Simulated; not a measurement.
# Valence spectra of PtSe₂ from ultraviolet to X-rays

Sudovikovite (PtSe₂) in the trigonal space group P3̄m1, a = 3.724 Å and c = 5.062 Å. Calculated with the PBEsol functional (a plane-wave cutoff of 420 eV and 12 × 12 × 6 k-points); the density of states was taken on 12 × 12 × 8 k-points. Each shell's density of states is weighted with its atomic cross section and broadened (Gaussian of 0.6 eV, Lorentzian of 0.05 eV growing by 0.05 eV per eV of depth).

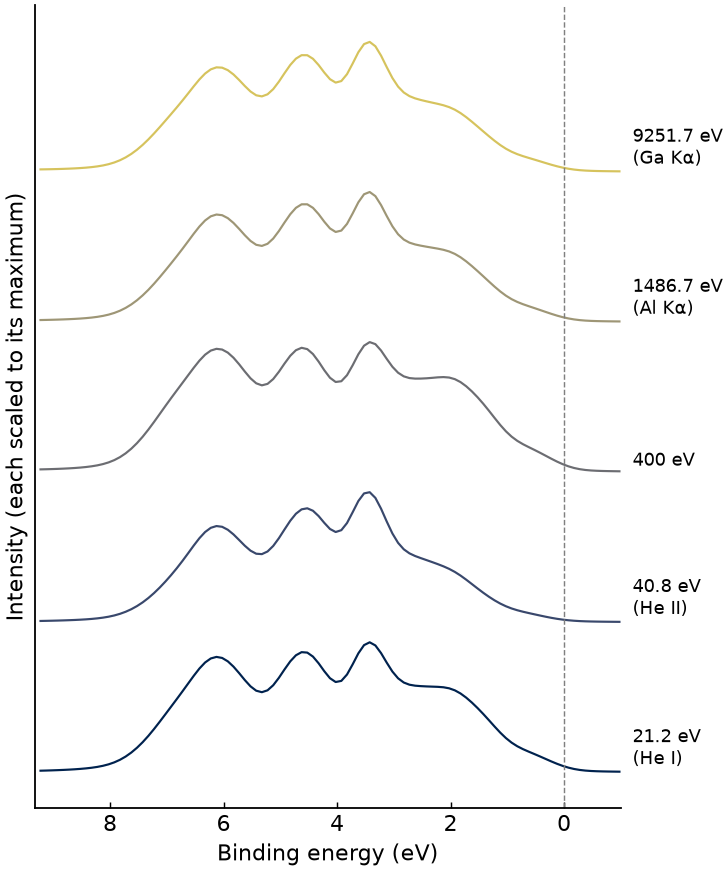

Shares of the plotted intensity:

| photon energy | Pt 5d (%) | Se 4p (%) |
| --- | --- | --- |
| 21.2 eV (He I) | 64 | 36 |
| 40.8 eV (He II) | 95 | 4 |
| 400 eV | 53 | 43 |
| 1486.7 eV (Al Kα) | 74 | 23 |
| 9251.7 eV (Ga Kα) | 76 | 16 |

Pt 5d gives 64 % of the plotted intensity at 21.2 eV and 76 % at 9251.7 eV. The share of Se 4p dips to 4 % at 40.8 eV. Another strong line lies outside the plot: Se 4s at 13.7 eV (with 400 and 9251.7 eV photons).

Kohn–Sham levels stand in for ionisation energies here, which is an approximation. The run has no spin–orbit coupling, which matters for Pt.

Run time: 15 s on 4 threads of Intel Xeon at 2.50GHz (Skylake/Cascade Lake), shared host (SCF and DOS, PBEsol, PtSe2, 3 atoms, k-mesh 12×12×6, cutoff 420 eV, dense mesh 12×12×8).
